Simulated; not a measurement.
# Decaying states in the gap of BaH2

Aim: the decay constants that govern tunnelling through BaH2.

Main program and level: unnamed code; PBE DFT, plane waves, PAW files, in the first sound run; inputs show where later runs differ.

## Step 1: The structure

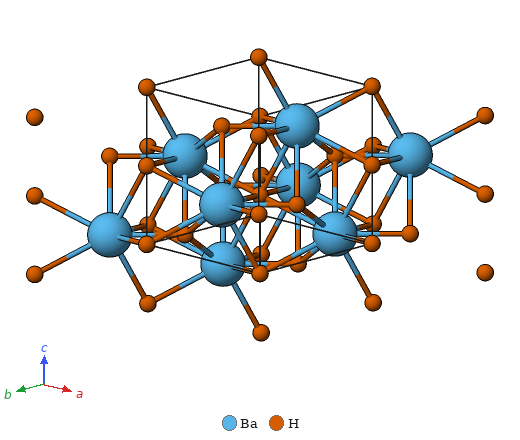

The cell as given, from a free direction (barium blue, hydrogen orange). 2×2×1 cells are drawn. Bonds to atoms that aren't drawn are left out. Some periodic images of atoms are drawn too.

## Step 2: The bulk crystal and its band edges

The energy window and the wavevectors of the next steps follow from the band edges, so these are searched first, off the mesh as well.

input.yaml

```yaml
crystal:
  lattice:
    - [4.4620250523, 0.0, 0.0]
    - [-2.2310125262, 3.8642270477, 0.0]
    - [0.0, 0.0, 6.05529259]
  atoms:
    - { symbol: Ba, position: [0.6666666667, 0.3333333333, 0.75] }
    - { symbol: Ba, position: [0.3333333333, 0.6666666667, 0.25] }
    - { symbol: H, position: [0.3333333333, 0.6666666667, 0.75] }
    - { symbol: H, position: [0.6666666667, 0.3333333333, 0.25] }
    - { symbol: H, position: [0.0, 0.0, 0.5] }
    - { symbol: H, position: [0.0, 0.0, 0.0] }
kpoints:
  mp_grid: { grid: [6, 6, 4] }
  band_path: { path: [VBM, CBM], npoints: 30 }
scf:
  occupations: { method: fixed }
hamiltonian:
  xc: pbe
output:
  eigenvalues: true
```

The run is started by

```bash
$ dft run input.yaml --threads 2 --pin off --max-ram 4096MiB --backend cpu --events-out ev --progress --plain --runs-dir out
```

Numbers of over 12 decimals in the logs are rounded to 6 here.

Log:

```text
Engine: dft, aarch64-unknown-linux-gnu
Pseudopotentials: kind: paw
Pseudopotential: Ba, paw, valence charge 10, recommended cutoff 420 eV (normal), Ba.paw
Pseudopotential: H, paw, valence charge 1, recommended cutoff 420 eV (normal), H.paw
Functional definition: PBE
  parameter kappa = 0.804
  parameter beta = 0.066725
  exchange = pbe_x(kappa = kappa, mu = beta*pi^2/3)
  correlation = pbe_c(beta = beta)
Crystal: 6 atoms, lattice volume = 104.407 Å³
Basis set: ecut = 420 eV, 2055 PW (Γ)
Bands: 18, of which v1, the nominal top of the filled ones, is band 12 counted from 1 (11 counted from 0)
Symmetry: 24 space group operations
Space group: P63/mmc (ITA 194), of the structure as read, at distance tolerance 4.7e-5 Å
k-points: 21 of 144
Non-local potential: Ba, projectors of the file, l = 0: 3, l = 1: 2, l = 2: 2, l = 3: 2
Non-local potential: H, projectors of the file, l = 0: 2, l = 1: 1
PAW form: soft (Blöchl's): semilocal exchange-correlation on the pseudo side does not see the compensation charge
PAW one-centre angular grid: Ba, 194 points (default); XC on 64 Gauss nodes
PAW one-centre angular grid: H, 110 points (default); XC on 64 Gauss nodes
Initial density: superposition of atomic densities (neutral atoms: chi_scale 0, normalization atom), corrected by the library's trained network
Initial wavefunctions: pseudopotential atomic-orbital guess
Functional: x = pbe(κ = 0.804, μ = 0.219515), c = pbe(β = 0.066725)
SCF iter   1: F=—  HF=-11965.492210 eV  |F-HF|=—  |Δ(HF+E_count)|=         —  Δρ=1.32e-3  dr2=1.63e-3  ethr=1.77e-3  ⟨swp⟩=5.0  Hψ=1820  notcnv=0  defer=76
preconditioner: auto → Resta (q_TF=auto, 2.135 Å⁻¹)  ε∞=2.8  [insulator: Δε(μ)=1.796 eV  Ē_g=12.035 eV  n_scr=22 (ndim 8)  ℏωp=16.3 eV  f_vac=0.000  ε∞_Penn≈2.8]
SCF iter   2: F=—  HF=-11965.493226 eV  |F-HF|=—  |Δ(HF+E_count)|=   1.02e-3  Δρ=7.21e-4  dr2=4.60e-4  ethr=6.80e-6  ⟨swp⟩=2.0  Hψ=807  notcnv=0  defer=82
SCF iter   3: F=—  HF=-11965.493928 eV  |F-HF|=—  |Δ(HF+E_count)|=   7.02e-4  Δρ=1.45e-4  dr2=2.38e-5  ethr=1.91e-6  ⟨swp⟩=2.0  Hψ=598  notcnv=0  defer=82
SCF iter   4: F=—  HF=-11965.493942 eV  |F-HF|=—  |Δ(HF+E_count)|=   1.45e-5  Δρ=3.78e-5  dr2=1.99e-6  ethr=9.91e-8  ⟨swp⟩=2.3  Hψ=590  notcnv=0  defer=64
SCF iter   5: F=—  HF=-11965.493944 eV  |F-HF|=—  |Δ(HF+E_count)|=   1.50e-6  Δρ=9.58e-6  dr2=1.13e-7  ethr=8.30e-9  ⟨swp⟩=2.6  Hψ=579  notcnv=0  defer=65
SCF iter   6: F=-11965.493944 eV  HF=-11965.493944 eV  |F-HF|=7.42e-10  |Δ(HF+E_count)|=   7.79e-8  Δρ=1.09e-6  dr2=1.73e-9  ethr=4.17e-10  ⟨swp⟩=9.3  Hψ=2162  notcnv=0
SCF 1 converged in 6 iterations: F = -11965.493944 eV  dr2 = 1.73e-9
  greatest PAW one-centre occupation: 0.955 electrons in one spin orbital (limit 2), on the Ba atom at site 1 (counted from 0), in its partial waves of l = 0
NSCF: frozen V_eff on 28 k-points
NSCF: frozen V_eff on 28 k-points
[...]
SCF converged after 6 iterations
Free energy (F): -11965.493944 eV
Harris-Foulkes:  -11965.493944 eV  (|F-HF|=7.42e-10)
Internal energy: -11965.493944 eV  (E = F + TS)
E sigma→0 (E₀):  -11965.493944 eV
Fermi energy:    6.090082 eV
--- Per-component energies (eV) ---
  E_band       = -120.443827
  E_kinetic    = 389.661635
  E_local      = -595.658371  (includes V_loc(G=0)·N_el)
  E_nonlocal   = 118.973761
  E_hartree    = 179.532337
  E_xc         = -372.957175
  E_vxc        = -318.778613  (∫ρ·V_xc dr)
  E_paw        = -10453.338222  (= ΣΔE_a)
  E_vpaw       = -73.702134  (= ΣTr[D̂ρ^β])
  E_aug_tail   = -0.004588  (compensation charges beyond the density's cutoff)
  E_ewald      = -1231.703320
  E_smearing   = -0.000000  (= −TS)
  E_closure    = -0.000000  (closes the sum)
  Σ components = -11965.493944   (vs F -11965.493944, Δ=0.00e0)
--- Band table (eV; the first three rows and the last of 21) ---
  k-point 0: bands = [... 8 lower, 1.9693, 3.2828, 5.6883, 6.0901, 9.0796, 9.0796, 10.0422, 10.0422, ... 2 higher]
  k-point 1: bands = [... 8 lower, 2.3074, 3.3201, 5.5326, 6.0349, 8.8660, 8.8660, 9.5202, 9.5202, ... 2 higher]
  k-point 2: bands = [... 8 lower, 2.9957, 2.9957, 5.6712, 5.6712, 8.9525, 8.9525, 8.9525, 8.9525, ... 2 higher]
  k-point 20: bands = [... 8 lower, 4.4731, 4.4731, 4.6593, 4.6593, 7.8681, 7.8681, 10.6277, 10.6277, ... 2 higher]
```

It took 11 s on 2 threads of Arm Neoverse N1, shared host; peak memory 0.33 GiB.

Numbers from this step:

```
free energy         : -11965.4939 eV
Fermi energy        : 6.090 eV
gap on the k-mesh   : 1.778 eV
gap on path         : 1.778 eV, by band count; negative where bands overlap
direct gap on path  : 2.989 eV
edge places on path : 0, 1.077 1/A along the path
```

The electronic bands at the labelled points (eV, zero at the Fermi level (highest filled level under fixed occupations); v1 is the highest filled band, c1 the lowest empty one):

```tsv
point	v4	v3	v2	v1	c1	c2	c3	c4
VBM	-4.12	-2.81	-0.40	0.00	2.99	2.99	3.95	3.95
CBM	-1.62	-1.62	-1.43	-1.43	1.78	1.78	4.54	4.54
```

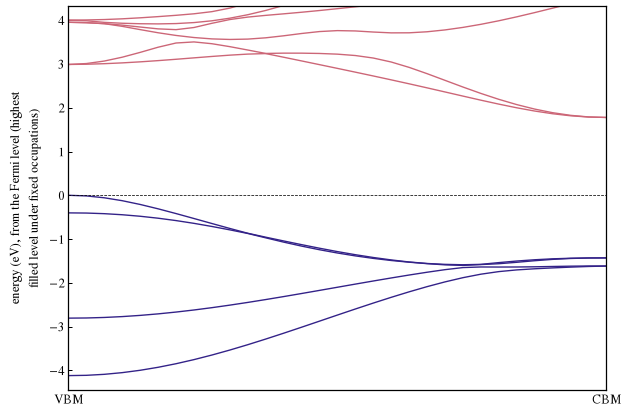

Electronic bands along the path; lines of filled and empty bands in two colours.

The searched edges give 1.78 eV, as on the mesh.

## Step 3: Decaying states in the gap, plane (100), k-mesh 6×4×6

This step: PBE DFT, plane waves, PAW files; complex bands by layer matching along the plane's normal.

The same crystal is laid in a cell whose first two vectors span the (100) plane (indices of the standard conventional cell, whose axes can be ordered otherwise than in the bulk input). At fixed energy and wavevector in the plane the solver finds all kz, real and complex. A few wavevectors are listed, (0, 0), (-0.3333, -0.5) and (0.5, 0) in units of the plane's reciprocal vectors; the slowest state needn't be among them.

input.yaml

```yaml
crystal:
  lattice:
    - [4.4620250523, 0.0, 0.0]
    - [0.0, 6.05529259, 0.0]
    - [2.2310125262, 0.0, 3.8642270477]
  atoms:
    - { symbol: Ba, position: [0.6666666667, 0.25, 0.6666666667] }
    - { symbol: Ba, position: [0.3333333333, 0.75, 0.3333333333] }
    - { symbol: H, position: [0.3333333333, 0.25, 0.3333333333] }
    - { symbol: H, position: [0.6666666667, 0.75, 0.6666666667] }
    - { symbol: H, position: [0.0, 0.5, 0.0] }
    - { symbol: H, position: [0.0, 0.0, 0.0] }
kpoints:
  mp_grid: { grid: [6, 4, 6] }
scf:
  occupations: { method: fixed }
hamiltonian:
  xc: pbe
output:
  eigenvalues: true
  transmission:
    leads: [[0, 0]]
    kpoints: [[0.0, 0.0], [-0.3333, -0.5], [0.5, 0.0]]
    e_range: [-1.0, 2.78]
    de: 0.08
```

Log:

```text
[...]
Crystal: 6 atoms, lattice volume = 104.407 Å³
Basis set: ecut = 420 eV, 2055 PW (Γ)
Bands: 18, of which v1, the nominal top of the filled ones, is band 12 counted from 1 (11 counted from 0)
Symmetry: 24 space group operations
[...]
k-points: 21 of 144
[...]
SCF iter   1: F=—  HF=-11965.492143 eV  |F-HF|=—  |Δ(HF+E_count)|=         —  Δρ=1.31e-3  dr2=1.61e-3  ethr=1.77e-3  ⟨swp⟩=5.0  Hψ=1820  notcnv=0  defer=76
[...]
SCF iter   6: F=-11965.493944 eV  HF=-11965.493944 eV  |F-HF|=8.08e-10  |Δ(HF+E_count)|=   7.82e-8  Δρ=1.21e-6  dr2=2.16e-9  ethr=4.17e-10  ⟨swp⟩=9.2  Hψ=2185  notcnv=0
SCF 1 converged in 6 iterations: F = -11965.493944 eV  dr2 = 2.16e-9
[...]
transmission: 5 of 15 steps passed
transmission: 10 of 15 steps passed
transmission: 15 of 15 steps passed
SCF converged after 6 iterations
Free energy (F): -11965.493944 eV
[...]
Internal energy: -11965.493944 eV  (E = F + TS)
E sigma→0 (E₀):  -11965.493944 eV
Fermi energy:    6.090081 eV
[...]
--- Band table (eV; the first three rows and the last of 21) ---
  k-point 0: bands = [... 8 lower, 1.9693, 3.2828, 5.6883, 6.0901, 9.0796, 9.0796, 10.0422, 10.0422, ... 2 higher]
  k-point 1: bands = [... 8 lower, 2.4177, 3.5236, 5.3623, 5.4181, 9.5014, 9.5908, 9.6037, 9.7051, ... 2 higher]
  k-point 2: bands = [... 8 lower, 3.3562, 3.8761, 4.6197, 4.8997, 9.0807, 9.6200, 9.7734, 10.6952, ... 2 higher]
  k-point 20: bands = [... 8 lower, 4.4731, 4.4731, 4.6593, 4.6593, 7.8681, 7.8681, 10.6277, 10.6277, ... 2 higher]
--- Transmission ---
  basis      : 243 plane waves across, 5 finite elements along
  points     : 3, as listed
  energies   : 48 from -1.000000 to 2.760000 eV about the Fermi level, 0.080000 eV apart; the leads are filled to 0.889030 eV, and channels, transmission and decay are at 0.920000 eV
  crystal 0  : H4Ba2, at the sites [0, 0], period 3.8642 Å: whole cells are its period
    offset         : up to 0.0000 Å between an atom of the period and one for which it stands
    channels       : 0.000000e0 a spin
    conductance    : none, the energies end too early or step too widely for 300 K: set another output.transmission.e_range or a lower de, or, where they end at an eighth of basis.ecutwfc, a higher one
    slowest decay  : 0.1896 /Å at (0.0000, 0.0000)
```

It took 2.4 min on 2 threads; peak memory 0.58 GiB; 2.5 min of CPU time.

This step gave:

```
level to which the leads are filled                       : 0.8890 eV from the Fermi level
decay constant at the filling level, zone centre          : 0.1896 Å⁻¹
decay constant at the filling level, slowest listed point : 0.1896 Å⁻¹
```

K parallel (0, 0); values up to 1.5 1/Å, a degenerate pair printed once or twice; energies at which all values exceed this have no row. Table of Im kz of the slowest decaying states by energy, zero at the highest filled level on the SCF mesh:

```tsv
energy (eV)	decay 1 (Å⁻¹)	decay 2 (Å⁻¹)	decay 3 (Å⁻¹)	decay 4 (Å⁻¹)
-1.000	0.278	0.516	0.783	0.866
-0.520	0.330	0.522	0.739	0.831
-0.040	0.286	0.362	0.515	0.691
0.520	0.161	0.385	0.451	0.494
1.000	0.193	0.397	0.468	0.568
1.480	0.198	0.403	0.433	0.498
1.960	0.183	0.387	0.404	0.414
2.520	0.137	0.282	0.315	0.318
```

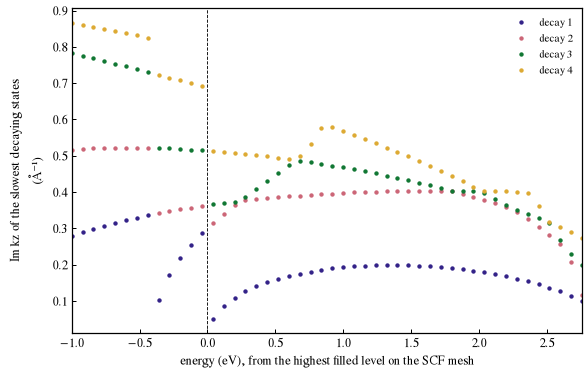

Im kz of the slowest decaying states against energy.

K parallel (-0.3333, -0.5); values up to 1.5 1/Å, a degenerate pair printed once or twice; energies at which all values exceed this have no row. The Im kz of the slowest decaying states by energy, zero at the highest filled level on the SCF mesh:

```tsv
energy (eV)	decay 1 (Å⁻¹)	decay 2 (Å⁻¹)	decay 3 (Å⁻¹)	decay 4 (Å⁻¹)
-1.0000	0.287	0.479	0.869	-
-0.7600	0.314	0.517	0.860	-
-0.5200	0.330	0.537	0.847	-
-0.2800	0.339	0.547	0.547	0.831
-0.0400	0.340	0.550	0.814	-
0.2800	0.334	0.548	0.548	0.788
0.5200	0.322	0.520	0.564	0.767
0.7600	0.304	0.488	0.580	0.745
1.0000	0.279	0.463	0.581	0.722
1.2400	0.242	0.439	0.439	0.577
1.4800	0.189	0.413	0.568	0.671
1.7200	0.0870	0.385	0.556	0.644
1.9600	0.353	0.540	0.615	-
2.2800	0.300	0.513	0.574	1.49
2.5200	0.244	0.488	0.541	1.47
2.7600	0.137	0.458	0.506	1.44
```

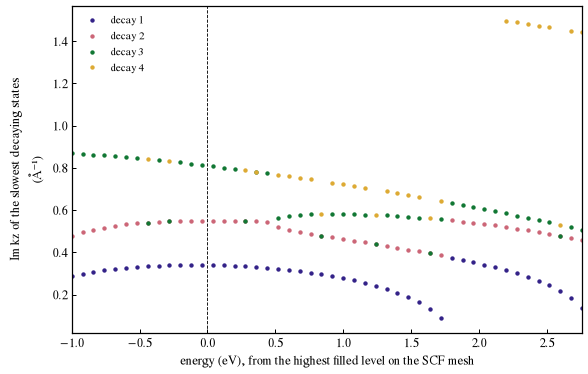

Im kz of the slowest decaying states against energy.

K parallel (0.5, 0); values up to 1.5 1/Å, a degenerate pair printed once or twice; energies at which all values exceed this have no row. Im kz of the slowest decaying states against energy, zero at the highest filled level on the SCF mesh:

```tsv
energy (eV)	decay 1 (Å⁻¹)	decay 2 (Å⁻¹)	decay 3 (Å⁻¹)	decay 4 (Å⁻¹)
-1.000	0.482	0.627	0.651	1.30
-0.520	0.532	0.541	0.919	1.25
-0.040	0.522	0.556	0.958	1.19
0.520	0.513	0.547	0.959	1.13
1.000	0.502	0.522	0.942	1.07
1.480	0.480	0.485	0.914	1.00
1.960	0.413	0.463	0.877	0.937
2.520	0.265	0.429	0.822	0.853
```

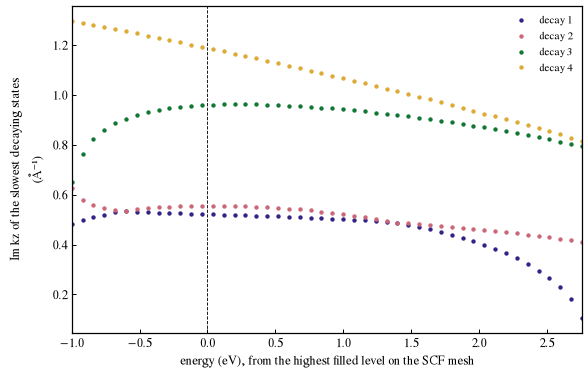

Im kz of the slowest decaying states against energy.

At the listed wavevectors the last open channel is at -0.04 eV and the next at +1.80 eV on the grid. At +0.92 eV, the grid energy nearest the filling level (the middle of the gap on the SCF mesh), the slowest state at the listed wavevectors decays with κ = 0.190 Å⁻¹, its amplitude falling by e over 5.3 Å. Through 1 nm of this crystal that state's transmission falls by exp(−2 × 0.190 Å⁻¹ × 10 Å) = 0.023.

## Step 4: Decay over the two-dimensional zone, plane (100), k-mesh 6×4×6

The listed points could miss the slowest state, so one energy near mid-gap is solved on a mesh of 12×8.

input.yaml: that of step 3 with these lines changed.

```diff
@@ -20,6 +20,2 @@
   eigenvalues: true
-  transmission:
-    leads: [[0, 0]]
-    kpoints: [[0.0, 0.0], [-0.3333, -0.5], [0.5, 0.0]]
-    e_range: [-1.0, 2.78]
-    de: 0.08
+  transmission: { leads: [[0, 0]], kmesh: [12, 8], e_range: [0.89, 0.9], de: 0.05 }
```

Log:

```text
[...]
Crystal: 6 atoms, lattice volume = 104.407 Å³
Basis set: ecut = 420 eV, 2055 PW (Γ)
Bands: 18, of which v1, the nominal top of the filled ones, is band 12 counted from 1 (11 counted from 0)
Symmetry: 24 space group operations
[...]
k-points: 21 of 144
[...]
SCF iter   1: F=—  HF=-11965.492143 eV  |F-HF|=—  |Δ(HF+E_count)|=         —  Δρ=1.31e-3  dr2=1.61e-3  ethr=1.77e-3  ⟨swp⟩=5.0  Hψ=1820  notcnv=0  defer=76
[...]
SCF iter   6: F=-11965.493944 eV  HF=-11965.493944 eV  |F-HF|=8.08e-10  |Δ(HF+E_count)|=   7.82e-8  Δρ=1.21e-6  dr2=2.16e-9  ethr=4.17e-10  ⟨swp⟩=9.2  Hψ=2185  notcnv=0
SCF 1 converged in 6 iterations: F = -11965.493944 eV  dr2 = 2.16e-9
[...]
transmission: 20 of 175 steps passed
transmission: 40 of 175 steps passed
[...]
transmission: 175 of 175 steps passed
SCF converged after 6 iterations
Free energy (F): -11965.493944 eV
[...]
Internal energy: -11965.493944 eV  (E = F + TS)
E sigma→0 (E₀):  -11965.493944 eV
Fermi energy:    6.090081 eV
[...]
--- Band table (eV; the first three rows and the last of 21) ---
  k-point 0: bands = [... 8 lower, 1.9693, 3.2828, 5.6883, 6.0901, 9.0796, 9.0796, 10.0422, 10.0422, ... 2 higher]
  k-point 1: bands = [... 8 lower, 2.4177, 3.5236, 5.3623, 5.4181, 9.5014, 9.5908, 9.6037, 9.7051, ... 2 higher]
  k-point 2: bands = [... 8 lower, 3.3562, 3.8761, 4.6197, 4.8997, 9.0807, 9.6200, 9.7734, 10.6952, ... 2 higher]
  k-point 20: bands = [... 8 lower, 4.4731, 4.4731, 4.6593, 4.6593, 7.8681, 7.8681, 10.6277, 10.6277, ... 2 higher]
--- Transmission ---
  basis      : 243 plane waves across, 5 finite elements along
  points     : 35, standing for a mesh of 12 x 8
  energies   : 1 from 0.890000 to 0.890000 eV about the Fermi level; the leads are filled to 0.889030 eV, and channels, transmission and decay are at 0.890000 eV
  crystal 0  : H4Ba2, at the sites [0, 0], period 3.8642 Å: whole cells are its period
[...]
channels       : 0.000000e0 a spin
    conductance    : none, crystal 0 has no channel at the energies, or these end too early or step too widely for 300 K: set another output.transmission.e_range or a lower de, or, where they end at an eighth of basis.ecutwfc, a higher one
    slowest decay  : 0.1883 /Å at (0.0000, 0.0000)
```

Elapsed: 94 s, on 2 threads; peak memory 0.63 GiB; 2.8 min of CPU time.

This step gave:

- least decay constant on the mesh: 0.1883 Å⁻¹

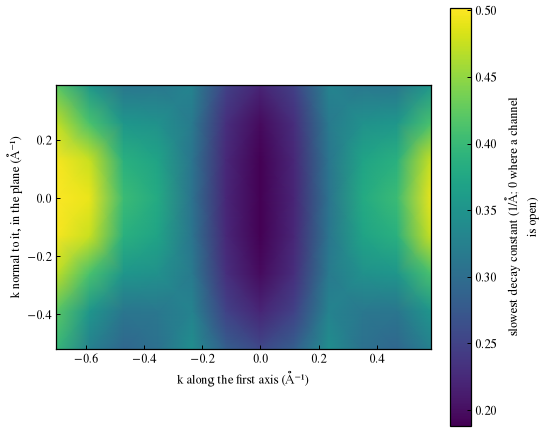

Slowest decay constant (1/Å; 0 where a channel is open) over k1 and k2. At 0.8900 eV from the Fermi level.

The least value on the mesh is 0.188 Å⁻¹ at +0.89 eV. At that energy the listed points give about 0.188 Å⁻¹ by interpolation, so the mesh holds no clearly slower state.

(Part 1 of 3 ends here.)

[Logs are printed without paths, hosts, clocks, repeated set-up lines and the standing remarks that a program may print on its own settings, such as how far it seeks lower states.]

[Hosts, paths, dates, database ids (printed as entryN), source tags and the programs' standing remarks are cut or masked in the printed files.]
